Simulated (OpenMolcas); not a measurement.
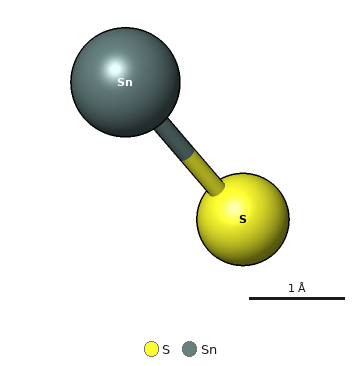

*The structure as given in the input (ball-and-stick view, seen at an oblique angle). Sticks mark near contacts.*

Bond lengths as drawn: S–Sn 2.21 Å.

# SnS: energy and gradient calculation

The run: energy and gradient calculation of SnS, SMILES [S][Sn]. Method and program: SCAN/def2-TZVP, RKS (OpenMolcas 26.06).

Input file:
```
&GATEWAY
BasLib=$CurrDir
Coord=geom.xyz
Basis=def2-TZVP
Group=NoSym
&SEWARD
GridInput
Grid=Coarse
End of Grid
&SCF
KSDFT=2
1.0 MGGA_X_SCAN
1.0 MGGA_C_SCAN
PrOrbitals=0
&ALASKA
```

File geom.xyz:
```
2

S      0.000000     0.000000     0.000000
Sn     0.000000     0.000000     2.209026
```

Launch command:
```bash
export MOLCAS_MEM=1860
pymolcas job.inp > job.log
```

Log:
```
--- Start Module: gateway ---

                                              &GATEWAY

                       available to each process: 1.9 GB of memory, 1 thread

 Basis Set     1 Label: S.DEF2-TZVP
 Basis set is read from library:.
 basistype.tbl is not found

 Basis Set     2 Label: SN.DEF2-TZVP
 Basis set is read from library:.
 basistype.tbl is not found

++    Symmetry information:
      ---------------------

                    Character Table for C1

                             E
                    a        1  x, y, xy, Rz, z, xz, Ry, yz, Rx, I
--

++    Basis set information:
      ----------------------

      Basis set label: S.DEF2-TZVP.........

      Electronic valence basis set:
      ------------------
      Associated Effective Charge  16.000000 au
      Associated Actual Charge     16.000000 au
      Nuclear Model: Point charge

      Shell  nPrim  nBasis  Cartesian Spherical Contaminant
         s      14       5        X
         p       9       5        X
         d       3       2                 X
         f       1       1                 X

      Basis set label: SN.DEF2-TZVP....ECP.....

      Electronic valence basis set:
      ------------------
      Associated Effective Charge  22.000000 au
      Associated Actual Charge     50.000000 au
      Nuclear Model: Point charge

      Shell  nPrim  nBasis  Cartesian Spherical Contaminant
         s      10       6        X
         p       9       5        X
         d       8       3                 X
         f       2       2                 X

      Pseudo Potential specification:
      =======================================

      Number of Core Electrons:  28

      Potential  nTerms
           H       2
         s-H       4
         p-H       6
         d-H       6

      Effective Core Potential specification:
      =======================================
--

++    Molecular structure info:
      -------------------------

                    ************************************************
                    **** Cartesian Coordinates / bohr, angstrom ****
                    ************************************************

     Center  Label                x              y              z                     x              y              z
        1      S1               0.000000       0.000000       0.000000              0.000000       0.000000       0.000000
        2      SN2              0.000000       0.000000       4.174454              0.000000       0.000000       2.209026
--

            Nuclear Potential Energy             84.32240187 au

--- Stop Module: gateway /rc=_RC_ALL_IS_WELL_ ---

--- Start Module: seward ---

                                              &SEWARD

                       available to each process: 1.9 GB of memory, 1 thread

               SEWARD will generate:
                  Multipole Moment integrals up to order  2
                  Kinetic Energy integrals
                  Nuclear Attraction integrals (point charge)
                  One-Electron Hamiltonian integrals modified with ECP contributions
                  Velocity integrals
                  Pseudo Potential integrals
                  Orbital angular momentum around (  0.0000   0.0000   3.2957 )
                  Velocity quadrupole around (  0.0000   0.0000   3.2957 )
                  Two-Electron Repulsion integrals

                   Integrals are discarded if absolute value <: 1.00E-14
                   Integral cutoff threshold is set to       <: 1.00E-16

            Nuclear Potential Energy             84.32240187 au

      Basis set specifications :
      Symmetry species         a
      Basis functions           87

--- Stop Module: seward /rc=_RC_ALL_IS_WELL_ ---
--- Module seward spent 1 second ---

--- Start Module: scf ---

                                                &SCF

                       available to each process: 1.9 GB of memory, 1 thread

 ###############################################################################
 ###     Minimized-density-differences option turned off!                    ###
 ###############################################################################
++    Input section:
      --------------

      Header of the integral files:

      Cartesian coordinates in angstrom:
      -----------------------------------------------------
      No.  Label        X            Y            Z
      -----------------------------------------------------
       1   S1         0.00000000   0.00000000   0.00000000
       2   SN2        0.00000000   0.00000000   2.20902600
      -----------------------------------------------------
      Nuclear repulsion energy =   84.32240187
--

++    Orbital specifications:
      -----------------------

      Symmetry species               1
                                     a
      Frozen orbitals                0
      Occupied orbitals             19
      Secondary orbitals            68
      Deleted orbitals               0
      Total number of orbitals      87
      Number of basis functions     87
--

      Molecular charge                           0.000

      Numerical integration parameters
      --------------------------------
      Radial quadrature type:                         MHL
      Size of radial grid:                            35
      Lebedev angular grid:                           17
      Angular grid pruned with the crowding factor:  9.00E-01
                                 and fading factor:  3.00E+00
      Screening threshold for integral computation:   1.00E-11
      Radial quadrature accuracy:                     1.00E-25
      Maximum batch size:                             128
      AO values are stored on disk
      The same grid will be used for all iterations.

      DFT functional specifications
      -----------------------------
      Using Libxc version: 6.2.2
      Please cite the following reference:
      S. Lehtola, C. Steigemann, M. J.T. Oliveira, and M. A.L. Marques.,  SoftwareX 7, 1–5 (2018) doi:10.1016/j.softx.2017.11.002

      * SCAN exchange of Sun, Ruzsinszky, and Perdew
        - J. Sun, A. Ruzsinszky, and J. P. Perdew.,  Phys. Rev. Lett. 115, 036402 (2015) doi:10.1103/PhysRevLett.115.036402
      * SCAN correlation of Sun, Ruzsinszky, and Perdew
        - J. Sun, A. Ruzsinszky, and J. P. Perdew.,  Phys. Rev. Lett. 115, 036402 (2015) doi:10.1103/PhysRevLett.115.036402

++    Optimization specifications:
      ----------------------------

      SCF Algorithm: Conventional
      D(i)-D(i-1) density differences are used
      Number of density matrices in core                 5
      Maximum number of NDDO SCF iterations            400
      Maximum number of HF SCF iterations              400
      Threshold for SCF energy change             1.00E-09
      Threshold for density matrix                1.00E-04
      Threshold for Fock matrix                   1.50E-04
      Threshold for linear dependence             1.00E-09
      Threshold at which DIIS is turned on        1.50E-01
      Maximum depth in the DIIS procedure                5
      Maximum depth in the BFGS Hessian update          30
      Threshold at which QNR/C2DIIS is turned on  7.50E-02
      Threshold for Norm(delta) (QNR/C2DIIS)      1.00E-03
      All orbitals punched on: SCFORB
--

      Input vectors read from INPORB
      Orbital file label: *Guess orbitals

++ Convergence information
                                   [...]      iterations: Energy and convergence statistics

Iter     Tot. [...]      One-elec.       Two-elec.     Energy      Max Dij or  Max Fij      DNorm      TNorm      AccCon     Time
         Energy          Energy          Energy        Change      Delta Norm                                                in Sec.
   1  -577.445546475 -1097.850606449   436.082658104   0.00E+00    8.95E-01*   1.36E+01*    5.37E+01   2.05E+02   None         0.
   2  -611.100161265 -1141.831426802   446.408863668  -3.37E+01*   5.76E-01*   3.78E-01*    4.00E+01   2.07E+02   EDIIS        0.
   3  -604.392211759 -1124.829407018   436.114793390   6.71E+00*   6.43E-01*   2.89E-01*    1.64E+01   2.06E+02   EDIIS        0.
   4  -612.010512286 -1142.229290801   445.896376645  -7.62E+00*   2.76E-01*   5.95E-02*    4.28E+00   2.08E+02   EDIIS        0.
   5  -612.544382780 -1135.736114248   438.869329599  -5.34E-01*   4.06E-01*   4.91E-02*    1.70E+00   2.06E+02   EDIIS        0.
   6  -612.537321410 -1142.752128565   445.892405285   7.06E-03*   3.05E-02*   2.23E-02*    1.06E+00   2.07E+02   EDIIS        0.
   7  -612.638351535 -1139.462213562   442.501460158  -1.01E-01*   3.51E-02*   4.62E-03*    2.58E-01   2.07E+02   c2DIIS       0.
   8  -612.638153526 -1139.403832847   442.443277452   1.98E-04*   8.81E-02*   7.66E-03*    1.66E-01   2.07E+02   QNRc2DIIS    0.
   9  -612.631579157 -1139.689159213   442.735178188   6.57E-03*   6.97E-02*   2.71E-02*    2.46E-01   2.07E+02   QNRc2DIIS    0.
  10  -612.638736587 -1139.256040223   442.294901767  -7.16E-03*   8.60E-03*   3.83E-03*    1.91E-01   2.07E+02   QNRc2DIIS    0.
  11  -612.638913713 -1139.407066569   442.445750987  -1.77E-04*   8.83E-04    3.59E-04*    3.71E-02   2.07E+02   QNRc2DIIS    0.
  12  -612.638915343 -1139.398940020   442.437622808  -1.63E-06*   1.04E-04    1.60E-04*    4.31E-03   2.07E+02   QNRc2DIIS    0.
  13  -612.638915437 -1139.398892081   442.437574774  -9.48E-08*   5.78E-04    1.36E-04     5.58E-04   2.07E+02   QNRc2DIIS    0.
  14  -612.638915680 -1139.396638164   442.435320615  -2.42E-07*   1.31E-05    8.00E-06     3.61E-03   2.07E+02   QNRc2DIIS    0.
  15  -612.638915680 -1139.397081562   442.435764013  -5.84E-10    2.24E-06    1.06E-06     1.09E-04   2.07E+02   QNRc2DIIS    0.

       Convergence after  15 Iterations
--

 *****************************************************************************************************************************
 *                                             SCF/KS-DFT Program, Final results                                             *
 *                                                       Final Results                                                       *
 *****************************************************************************************************************************

::    Total KS-DFT energy                            -612.6389156805
      One-electron energy                           -1139.3970815624
      Two-electron energy                             442.4357640127
      Nuclear repulsion energy                         84.3224018692
      Kinetic energy (interpolated)                   480.3274636941
      Virial theorem                                    1.2754609344
      Total spin, S(S+1)                                0.0000000000
      Total spin, S                                     0.0000000000
      Max non-diagonal density matrix element           0.0000017912
      Max non-diagonal Fock matrix element              0.0000003387

      No orbitals printed

++    Molecular charges:
      ------------------

      Mulliken charges per centre
      ---------------------------

                S1      SN2
      Total   16.4455 21.5545

      N-E     -0.4455  0.4455

      Total electronic charge=   38.000000

      Total            charge=   -0.000000
--

++    Molecular properties:
      ---------------------

      Charge (e):
                      =   -0.0000
      Dipole Moment (debye):
      Origin of the operator (angstrom)=    0.0000    0.0000    1.7440
                   X= -4.2909E-16               Y=  9.1559E-17               Z=  3.1777E+00           Total=  3.1777E+00
      Quadrupole Moment (debye*angstrom):
      Origin of the operator (angstrom)=    0.0000    0.0000    1.7440
                  XX= -3.5845E+01              XY= -3.9826E-16              XZ= -4.7923E-15              YY= -3.5845E+01
                  YZ= -8.5041E-16              ZZ= -4.1415E+01
      In traceless form (debye*angstrom)
                  XX=  2.7849E+00              XY= -5.9740E-16              XZ= -7.1884E-15              YY=  2.7849E+00
                  YZ= -1.2756E-15              ZZ= -5.5697E+00
--

--- Stop Module: scf /rc=_RC_ALL_IS_WELL_ ---
--- Module scf spent 3 seconds ---

--- Start Module: alaska ---

                                              &ALASKA

                       available to each process: 1.9 GB of memory, 1 thread

                     Threshold for contributions to the gradient: 1.000E-07

                    ********************************************
                    * Symmetry Adapted Cartesian Displacements *
                    ********************************************

           Irreducible representation : a
           Basis function(s) of irrep: x, y, xy, Rz, z, xz, Ry, yz, Rx, I

 Basis Label        Type   Center Phase
   1   S1           x         1     1
   2   S1           y         1     1
   3   S1           z         1     1
   4   SN2          x         2     1
   5   SN2          y         2     1
   6   SN2          z         2     1

                     No automatic utilization of translational and rotational invariance of the energy is employed.

 Rotational correction to the DFT gradient is turned off due to close-to-degeneracy problems!

 DFT contribution computed for a moving grid.

 Conventional ERI gradients!

 **************************************************
 *              Molecular gradients               *
 **************************************************

  Irreducible representation: a
 ------------------------------------------------------------------------------------------
                              X                       Y                       Z
 ------------------------------------------------------------------------------------------
  S1                9.19976286437116E-16    5.88433493905107E-15    3.30737877483855E-03
  SN2              -9.14677248319092E-16   -5.88661176361328E-15   -3.30737877482434E-03
 ------------------------------------------------------------------------------------------

--- Stop Module: alaska /rc=_RC_ALL_IS_WELL_ ---
--- Module alaska spent 3 seconds ---

.##################.
.# Happy landing! #.
.##################.

    Timing: Wall=8.45 User=6.22 System=1.42
```

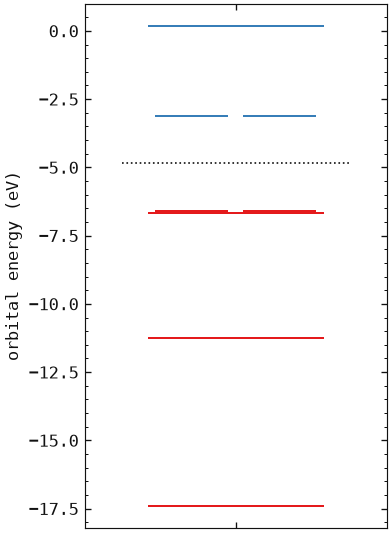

*Orbital energies near the frontier; the dotted line parts filled from empty levels, and levels within 0.02 eV of each other stand side by side.*

Highest filled −6.58 eV, lowest empty −3.11 eV, 3.47 eV apart.

Results in brief:

- outcome: converged
- total energy: −612.638916 hartree
- basis functions: 87
- largest force: 0.170 eV/Å
- HOMO: −6.58 eV
- LUMO: −3.11 eV
- dipole moment: 3.18 debye
- hardware: 1 thread of Arm Neoverse V1, 24 GiB of memory available, shared host
- wall time: 8.7 s
- peak memory: 0.48 GiB
